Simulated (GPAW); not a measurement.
The S K edge of atom 2 in CaS (Oldhamite, Fm-3m), with 6 Ca at 2.84 Å (octahedral, site symmetry m-3m), was computed in 2 ways: full core hole (charged cell) and no core hole. Program and functional: GPAW, PBE, Gaussian full width 0.9 eV up to 4 eV, rising linearly to 3.5 eV at 25 eV; cells of 2 and 8 atoms (the run without a hole in the smaller).

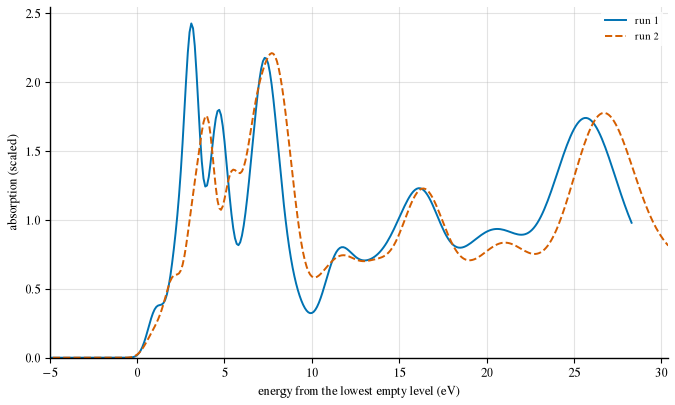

Each run is counted from its own lowest empty level or Fermi level and scaled to a mean of 1 over its first 20 eV.

The database entry behind the starting cell differs from later determinations by our own check (0.1 to 0.3 % short, probably kX units), so it need not match the best structure at ambient conditions.

Q: Which run is which?

Run 1: full core hole (charged cell) (area from −2 to 6 eV 6.5, main maxima 3.1 eV (2.43), 4.7 eV (1.80), 7.3 eV (2.18) and 16.1 eV (1.23)). Run 2: no core hole (area from −2 to 6 eV 5.3, main maxima 4.0 eV (1.75), 7.7 eV (2.21), 16.4 eV (1.23) and 21.0 eV (0.84)). With each curve scaled to its own mean, the area from −2 to 6 eV with the hole is 6.5 against 5.3, and the centre of weight from −1 to 20 eV moves by -0.2 eV: the hole pulls the absorber's empty states down.

What the underlying runs cost (GPAW, PBE, CaS, cutoff 430 eV), all on 4 MPI ranks of Intel Xeon Platinum 8488C (Sapphire Rapids), shared host:

| run | atoms | k-mesh | spectrum's k-mesh | empty bands | core hole | wall time |
| --- | --- | --- | --- | --- | --- | --- |
| SCF | 2 | 8×8×8 | – | – | – | 5.3 s |
| core-level spectrum | 2 | 8×8×8 | 7×7×7 | 31 | – | 11 s |
| core-level spectrum | 8 | 3×3×3 | 4×4×4 | 112 | FCH | 23 s |

[Hosts, paths, dates, database ids (printed as entryN), source tags and the programs' standing remarks are cut or masked in the printed files.]

[Lists of maxima count a maximum above −3 eV only where it reaches 4 % of the highest in the window and stands out from its surroundings by 2 % of it (1.5 % where it reaches 55 %); shoulders and weaker maxima are passed over, and of the rest the first, up to two pre-edge ones and the few strongest are named.]
